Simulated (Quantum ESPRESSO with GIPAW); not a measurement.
## 11B and 17O NMR of B2O3, calculated

Aim: the magnetic shielding of every site in B2O3.

Program: Quantum ESPRESSO with GIPAW 8.0dev (patched build). Level of theory: DFT, PBEsol, plane-wave PAW (pslibrary 1.0.0 recipes), scalar-relativistic, GIPAW; a patched development version of the program. Results are calculated unless marked as measured.

### Step 1. The structure

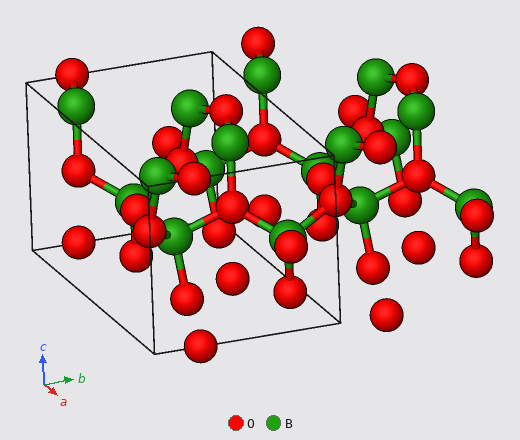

The starting structure, seen from a free direction (oxygen red, boron green). 1×2×1 cells are drawn. This picture shows the conventional cell, with its axes. Bonds to atoms that aren't drawn are left out. Some periodic images of atoms are drawn too.

This structure had its atoms relaxed beforehand (DFT, PBEsol, plane-wave PAW (pslibrary 1.0.0 recipes), Quantum ESPRESSO with GIPAW), starting from the database entry, since shieldings follow bond lengths closely.

### Step 2. The SCF step

The shielding is a linear response of the occupied states, which this run provides. It is converged far beyond what an energy needs, since the response uses the wavefunctions themselves. No empty states are asked for: the response is solved without them. The mesh has a spacing of 0.32 Å⁻¹ at most. The PAW files were made with ld1.x from the pslibrary 1.0.0 recipes, with GIPAW reconstruction switched on.

Input file scf.in:

```
&control
  calculation = 'scf'
  prefix = 'x'
  outdir = './tmp/'
  pseudo_dir = './'
/
&system
  ibrav = 0
  nat = 10
  ntyp = 2
  ecutwfc = 55
  ecutrho = 330
  nbnd = 24
/
&electrons
  conv_thr = 1.0d-10
  mixing_beta = 0.7
  electron_maxstep = 100
/
ATOMIC_SPECIES
  O 15.999 O.pbesol-n-kjpaw_psl.1.0.0-gipaw.UPF
  B 10.810 B.pbesol-n-kjpaw_psl.1.0.0-gipaw.UPF
CELL_PARAMETERS angstrom
  3.90150000 -2.30650000 0.00000000
  3.90150000 2.30650000 0.00000000
  0.00000000 0.00000000 4.12900000
ATOMIC_POSITIONS crystal
  O 0.33904450 0.07769687 0.41937979
  O 0.66095550 0.92230313 0.91937979
  O 0.07769687 0.33904450 0.91937979
  O 0.92230313 0.66095550 0.41937979
  O 0.24818673 0.75181327 -0.00175421
  O 0.75181327 0.24818673 0.49824579
  B 0.67536767 0.99454348 0.56779731
  B 0.32463233 0.00545652 0.06779731
  B 0.99454348 0.67536767 0.06779731
  B 0.00545652 0.32463233 0.56779731
K_POINTS automatic
  5 5 5 0 0 0
```

Run with:

```sh
$ mpirun -np 4 pw.x -nk 4 -in scf.in > scf.out
```

Log:

```text
using ibrav=0 with symmetry is DISCOURAGED, use correct ibrav instead

     bravais-lattice index     =            0
     lattice parameter (alat)  =       8.5648  a.u.
     unit-cell volume          =     501.4834 (a.u.)^3
     number of atoms/cell      =           10
     number of atomic types    =            2
     number of electrons       =        48.00
     number of Kohn-Sham states=           24
     kinetic-energy cutoff     =      55.0000  Ry
     charge density cutoff     =     330.0000  Ry
     scf convergence threshold =      1.0E-10
     mixing beta               =       0.7000
     number of iterations used =            8  plain     mixing
     Exchange-correlation= SLA-PW-PSX-PSC
                           (   1   4  10   8   0   0   0)
[...]
O                 6.00    15.99900     O ( 1.00)
     B                 3.00    10.81000     B ( 1.00)

      4 Sym. Ops. (no inversion) found ( 2 have fractional translation)
[...]
number of k points=    27
[...]
Dense  grid:    50823 G-vectors     FFT dimensions: (  50,  50,  48)

     Smooth grid:    27655 G-vectors     FFT dimensions: (  45,  45,  40)

     Check: negative core charge=   -0.000005

     Initial potential from superposition of free atoms

     starting charge      47.9989, renormalised to      48.0000
     Starting wfcs are   40 randomized atomic wfcs

     Self-consistent Calculation

     iteration #  1     ecut=    55.00 Ry     beta= 0.70
     Davidson diagonalization with overlap
     ethr =  1.00E-02,  avg # of iterations =  2.0

     total energy              =    -291.82182029 Ry
     estimated scf accuracy    <       1.47360980 Ry

     iteration #  2     ecut=    55.00 Ry     beta= 0.70
     Davidson diagonalization with overlap
     ethr =  3.07E-03,  avg # of iterations =  5.1

     total energy              =    -292.55556906 Ry
     estimated scf accuracy    <       0.41822957 Ry

     iteration #  3     ecut=    55.00 Ry     beta= 0.70
     Davidson diagonalization with overlap
     ethr =  8.71E-04,  avg # of iterations =  3.5

     total energy              =    -292.64857945 Ry
     estimated scf accuracy    <       0.09598158 Ry

[...]
total energy              =    -292.71594923 Ry
[...]
iteration # 37     ecut=    55.00 Ry     beta= 0.70
     Davidson diagonalization with overlap
     ethr =  4.40E-13,  avg # of iterations =  2.0

     total energy              =    -292.71594923 Ry
     estimated scf accuracy    <          1.7E-10 Ry

     iteration # 38     ecut=    55.00 Ry     beta= 0.70
     Davidson diagonalization with overlap
     ethr =  3.57E-13,  avg # of iterations =  3.5

     End of self-consistent calculation
     [one-electron energies left out]

!    total energy              =    -292.71594923 Ry
     total all-electron energy =     -1098.903821 Ry
     estimated scf accuracy    <          2.7E-11 Ry

     The total energy is the sum of the following terms:
     one-electron contribution =     -59.35591398 Ry
     hartree contribution      =      60.82627288 Ry
     xc contribution           =     -56.66447171 Ry
     ewald contribution        =    -162.57494767 Ry
     one-center paw contrib.   =     -74.94688875 Ry

     convergence has been achieved in  38 iterations
[...]
JOB DONE.
```

Run time: 79 s. Hardware: 4 MPI ranks of Arm Neoverse V1, shared host; peak memory 0.36 GiB.

It converged in 38 cycles to an estimated accuracy of 3e-11 Ry, on 27 irreducible k-points.

### Step 3. Shieldings

A uniform field breaks periodicity, so gipaw.x applies it as a wave of small q and takes the limit. It solves for the first-order states, builds the induced current and gets the field at each nucleus by Biot–Savart; the PAW spheres add what the smooth waves miss near the nuclei. pawproj makes the reconstruction use the PAW data sets' own projectors.

Input file nmr.in:

```
&inputgipaw
  job = 'nmr'
  prefix = 'x'
  tmp_dir = './tmp/'
  restart_mode = 'from_scratch'
  verbosity = 'low'
  q_gipaw = 0.01
  spline_ps = .true.
  conv_threshold = 1.0d-11
  use_nmr_macroscopic_shape = .false.
  pawproj(1) = .true.
  pawproj(2) = .true.
/
```

Run with:

```sh
$ mpirun -np 4 gipaw.x -in nmr.in > nmr.out
```

Log:

```text
[banner, memory and clock lines left out]
[a note of our patched build left out]

     Parallelizing q-star over 1 images

     IMPORTANT: XC functional enforced from input :
     Exchange-correlation= PBESOL
                           (   1   4  10   8   0   0   0)
     Any further DFT definition will be discarded
     Please, verify this is what you really want

     Check: negative core charge=   -0.000005
[...]
alpha_pv=     44.1415 eV

     spline_ps is .false., expect some extrapolation errors

     q-space interpolation up to    66.00 Rydberg

     GIPAW job: nmr
     NMR macroscopic correction: no
[...]
Computing the magnetic susceptibility     isolve=0    ethr=  0.1000E-10
     Starting from scratch
     k-point #    1 of    27      pool #  1    cpu time:       0.5
[...]
End of magnetic susceptibility calculation

     f-sum rule (1st term):
           -44.8241         -0.0000          0.0000
            -0.0000        -44.8240          0.0000
             0.0000          0.0000        -44.8372

     f-sum rule (2nd term):
            -0.9745         -0.0000          0.0000
            -0.0000         -0.9747          0.0000
             0.0000          0.0000         -0.9614

     f-sum rule (should be   -45.7959):
           -45.7986         -0.0000          0.0000
            -0.0000        -45.7987          0.0000
             0.0000          0.0000        -45.7986

[... susceptibilities left out ...]
     Contributions to the NMR chemical shifts: -------------------------------

     Macroscopic shape contribution in ppm:                    0.00
             0.0000          0.0000          0.0000
             0.0000          0.0000          0.0000
             0.0000          0.0000          0.0000

     Core contribution in ppm:

     Atom  1  O   pos: (  0.358741 -0.133001  0.382063)  core sigma:         270.50
     Atom  2  O   pos: (  1.362906  0.133001  0.837572)  core sigma:         270.50
     Atom  3  O   pos: (  0.358741  0.133001  0.837572)  core sigma:         270.50
     Atom  4  O   pos: (  1.362906 -0.133001  0.382063)  core sigma:         270.50
     Atom  5  O   pos: (  0.860823  0.256298 -0.001598)  core sigma:         270.50
     Atom  6  O   pos: (  0.860823 -0.256298  0.453911)  core sigma:         270.50
     Atom  7  B   pos: (  1.437498  0.162430  0.517274)  core sigma:         164.77
     Atom  8  B   pos: (  0.284148 -0.162430  0.061765)  core sigma:         164.77
     Atom  9  B   pos: (  1.437498 -0.162430  0.061765)  core sigma:         164.77
     Atom 10  B   pos: (  0.284148  0.162430  0.517274)  core sigma:         164.77

     Bare contribution in ppm:

     Atom  1  O   pos: (  0.358741 -0.133001  0.382063)  bare sigma:          49.84
[...]
Atom  2  O   pos: (  1.362906  0.133001  0.837572)  bare sigma:          49.84
[...]
Atom  3  O   pos: (  0.358741  0.133001  0.837572)  bare sigma:          49.84
[...]
Atom  4  O   pos: (  1.362906 -0.133001  0.382063)  bare sigma:          49.84
[...]
Atom  5  O   pos: (  0.860823  0.256298 -0.001598)  bare sigma:          48.87
[...]
Atom  6  O   pos: (  0.860823 -0.256298  0.453911)  bare sigma:          48.87
[...]
Atom  7  B   pos: (  1.437498  0.162430  0.517274)  bare sigma:         -48.04
[...]
Atom  8  B   pos: (  0.284148 -0.162430  0.061765)  bare sigma:         -48.04
[...]
Atom  9  B   pos: (  1.437498 -0.162430  0.061765)  bare sigma:         -48.04
[...]
Atom 10  B   pos: (  0.284148  0.162430  0.517274)  bare sigma:         -48.04
[...]
Diamagnetic contribution in ppm:

     Atom  1  O   pos: (  0.358741 -0.133001  0.382063)  dia sigma:          18.62
[...]
Atom  2  O   pos: (  1.362906  0.133001  0.837572)  dia sigma:          18.62
[...]
Atom  3  O   pos: (  0.358741  0.133001  0.837572)  dia sigma:          18.62
[...]
Atom  4  O   pos: (  1.362906 -0.133001  0.382063)  dia sigma:          18.62
[...]
Atom  5  O   pos: (  0.860823  0.256298 -0.001598)  dia sigma:          18.68
[...]
Atom  6  O   pos: (  0.860823 -0.256298  0.453911)  dia sigma:          18.68
[...]
Atom  7  B   pos: (  1.437498  0.162430  0.517274)  dia sigma:           2.95
[...]
Atom  8  B   pos: (  0.284148 -0.162430  0.061765)  dia sigma:           2.95
[...]
Atom  9  B   pos: (  1.437498 -0.162430  0.061765)  dia sigma:           2.95
[...]
Atom 10  B   pos: (  0.284148  0.162430  0.517274)  dia sigma:           2.95
[...]
Paramagnetic contribution in ppm:

     Atom  1  O   pos: (  0.358741 -0.133001  0.382063)  para sigma:          50.56
[...]
Atom  2  O   pos: (  1.362906  0.133001  0.837572)  para sigma:          50.56
[...]
Atom  3  O   pos: (  0.358741  0.133001  0.837572)  para sigma:          50.56
[...]
Atom  4  O   pos: (  1.362906 -0.133001  0.382063)  para sigma:          50.56
[...]
Atom  5  O   pos: (  0.860823  0.256298 -0.001598)  para sigma:          44.84
[...]
Atom  6  O   pos: (  0.860823 -0.256298  0.453911)  para sigma:          44.84
[...]
Atom  7  B   pos: (  1.437498  0.162430  0.517274)  para sigma:         -30.35
[...]
Atom  8  B   pos: (  0.284148 -0.162430  0.061765)  para sigma:         -30.35
[...]
Atom  9  B   pos: (  1.437498 -0.162430  0.061765)  para sigma:         -30.35
[...]
Atom 10  B   pos: (  0.284148  0.162430  0.517274)  para sigma:         -30.35
[...]
Paramagnetic US occ-occ contribution in ppm:

     Atom  1  O   pos: (  0.358741 -0.133001  0.382063)  para_oo sigma:          -0.35
[...]
Atom  2  O   pos: (  1.362906  0.133001  0.837572)  para_oo sigma:          -0.35
[...]
Atom  3  O   pos: (  0.358741  0.133001  0.837572)  para_oo sigma:          -0.35
[...]
Atom  4  O   pos: (  1.362906 -0.133001  0.382063)  para_oo sigma:          -0.35
[...]
Atom  5  O   pos: (  0.860823  0.256298 -0.001598)  para_oo sigma:          -0.35
[...]
Atom  6  O   pos: (  0.860823 -0.256298  0.453911)  para_oo sigma:          -0.35
[...]
Atom  7  B   pos: (  1.437498  0.162430  0.517274)  para_oo sigma:          -0.14
[...]
Atom  8  B   pos: (  0.284148 -0.162430  0.061765)  para_oo sigma:          -0.14
[...]
Atom  9  B   pos: (  1.437498 -0.162430  0.061765)  para_oo sigma:          -0.14
[...]
Atom 10  B   pos: (  0.284148  0.162430  0.517274)  para_oo sigma:          -0.14
[...]
Paramagnetic US L_R Q_R contribution in ppm:

     Atom  1  O   pos: (  0.358741 -0.133001  0.382063)  para_lq sigma:        -199.61
[...]
Atom  2  O   pos: (  1.362906  0.133001  0.837572)  para_lq sigma:        -199.61
[...]
Atom  3  O   pos: (  0.358741  0.133001  0.837572)  para_lq sigma:        -199.61
[...]
Atom  4  O   pos: (  1.362906 -0.133001  0.382063)  para_lq sigma:        -199.61
[...]
Atom  5  O   pos: (  0.860823  0.256298 -0.001598)  para_lq sigma:        -199.17
[...]
Atom  6  O   pos: (  0.860823 -0.256298  0.453911)  para_lq sigma:        -199.17
[...]
Atom  7  B   pos: (  1.437498  0.162430  0.517274)  para_lq sigma:          -3.38
[...]
Atom  8  B   pos: (  0.284148 -0.162430  0.061765)  para_lq sigma:          -3.38
[...]
Atom  9  B   pos: (  1.437498 -0.162430  0.061765)  para_lq sigma:          -3.38
[...]
Atom 10  B   pos: (  0.284148  0.162430  0.517274)  para_lq sigma:          -3.38
[...]
Total NMR chemical shifts in ppm: ---------------------------------------
     (adopting the Simpson convention for anisotropy and asymmetry)-----------

     Atom  1  O   pos: (  0.358741 -0.133001  0.382063)  Total sigma:         189.56
           191.6932        -11.6375         -4.5036
            -9.3859        191.8161          2.2282
             4.5912          1.2408        185.1728

     O       1    anisotropy:     19.18    eta:    0.3588
[...]
Atom  2  O   pos: (  1.362906  0.133001  0.837572)  Total sigma:         189.56
[... its tensor is left out ...]
     Atom  3  O   pos: (  0.358741  0.133001  0.837572)  Total sigma:         189.56
[... its tensor is left out ...]
     Atom  4  O   pos: (  1.362906 -0.133001  0.382063)  Total sigma:         189.56
[... its tensor is left out ...]
     Atom  5  O   pos: (  0.860823  0.256298 -0.001598)  Total sigma:         183.37
           164.7185          0.0000          0.0000
             0.0000        192.8425        -10.4211
             0.0000         -1.4721        192.5375

     O       5    anisotropy:    -27.97    eta:    0.6380
[...]
Atom  6  O   pos: (  0.860823 -0.256298  0.453911)  Total sigma:         183.37
[... its tensor is left out ...]
     Atom  7  B   pos: (  1.437498  0.162430  0.517274)  Total sigma:          85.82
            99.2090          8.7296         -4.5472
             2.3329         78.5669         -2.2018
            -1.5731         -1.4970         79.6815

     B       7    anisotropy:     22.99    eta:    0.1861
[...]
Atom  8  B   pos: (  0.284148 -0.162430  0.061765)  Total sigma:          85.82
[... its tensor is left out ...]
     Atom  9  B   pos: (  1.437498 -0.162430  0.061765)  Total sigma:          85.82
[... its tensor is left out ...]
     Atom 10  B   pos: (  0.284148  0.162430  0.517274)  Total sigma:          85.82
[... its tensor is left out ...]
```

It took 6.8 min on 4 MPI ranks; peak memory 0.32 GiB.

The f-sum rule is met to 0.0028 of 45.8 (0.006 %). Converged shieldings require that this miss be small, but a small miss does not prove them.

From the symmetric part of each tensor, with principal values σ11 ≤ σ22 ≤ σ33: σ_iso is their mean, the span is σ33 − σ11 and the skew 3(σ_iso − σ22)/span. (gipaw.x prints an anisotropy in another convention.)

| site | atom no. | atoms in cell | σ_iso (ppm) | span (ppm) | skew |
| --- | --- | --- | --- | --- | --- |
| O(1) | 1 | 4 | 189.6 | 21.5 | 0.57 |
| O(2) | 5 | 2 | 183.4 | 33.9 | -0.30 |
| B | 7 | 4 | 85.8 | 24.4 | 0.77 |

The macroscopic shape term is switched off. For a spherical sample the valence susceptibility of this run would add about 10 ppm to every site, a rough estimate, since the susceptibility converges slowly and lacks part of the PAW terms. Differences within the crystal don't depend on it, but shieldings of different compounds can't be compared to better than a few ppm without it.

In this run the largest span is that of O(2) (site symmetry m), with principal values 164.7, 186.7 and 198.6 ppm.

How the isotropic values are made up (ppm). The core part is that of the free atom's core; bare is the current of the smooth valence states; the last two are what the PAW spheres add to the diamagnetic and the paramagnetic current:

| site | core | bare | reconstruction, dia | reconstruction, para |
| --- | --- | --- | --- | --- |
| O(1) | 270.5 | 49.8 | 18.6 | -149.4 |
| O(2) | 270.5 | 48.9 | 18.7 | -154.7 |
| B | 164.8 | -48.0 | 3.0 | -33.9 |

11B and 17O also have a quadrupolar coupling here. It is not given: on PAW files the efg job of this gipaw.x leaves out the augmentation charge of neighbouring atoms and can miss by tens of per cent.

### Step 4. NMR parameters by site

A shielding is counted from the bare nucleus and a shift from a reference compound, with the opposite sign. Here the reference is a mean over several measured solids, with the slope held at one.

Reference lines, from the same functional and files: 11B: δ = (95.8 − σ), zero at BF3.Et2O, fitted to 4 measured values, from BN, Ca(BH4)2 and LiBH4, with a scatter of 2.2 ppm r.m.s., with σ taken with the shape term of a sphere (10.4 ppm here). Kinds of site that fitted badly were split off after the misses were seen, so the scatter is that of the points kept.

Covalently bonded atoms count as neighbours within 1.18 times the sum of their radii. Otherwise a cation's neighbours lie within 1.2 times its shortest bond (1.3 for large cations, each anion's radius taken off where they differ), and an anion's are the cations that count it.

| site | atom no. | atoms in cell | surroundings | bonds (Å) | δ_iso (ppm) |
| --- | --- | --- | --- | --- | --- |
| O(1) | 1 | 4 | tricluster; 3 neighbours | 1.50 to 1.51 | - |
| O(2) | 5 | 2 | bridging B-O-B, 138° | 1.381 | - |
| B | 7 | 4 | BO4 | 1.38 to 1.51 | -0.4 |

By surroundings the O shieldings are bridging B-O-B: 183.4; tricluster: 189.6 ppm.

### Step 5. Outcome

| Quantity | Value |
| --- | --- |
| 11B shift | -0.4 ppm |
| 17O shielding without shape term | 183.4, 189.6 ppm |

11B has one site (BO4), with isotropic shift -0.4 ppm. No sound run at another cutoff or mesh is at hand, so convergence rests on the f-sum rule and on experience with these files. This build of gipaw.x prints that it is not audited and that its numbers are no references by themselves. It also reports spline_ps as false although the input sets it; why was not traced. pw.x warned of eigenvalues not converged in some cycles of 2 ground-state runs, which then met the threshold.

[Banner, clock, file and message-heading lines were taken out of the pw.x and gipaw.x logs.]

[Logs are printed without paths, hosts, clocks, repeated set-up lines and the standing remarks that a program may print on its own settings, such as how far it seeks lower states.]

[Hosts, paths, dates, database ids (printed as entryN), source tags and the programs' standing remarks are cut or masked in the printed files.]

[Where no reference line passes its bar on scatter, no shift is given, so a measured shift of this compound may stand uncompared.]
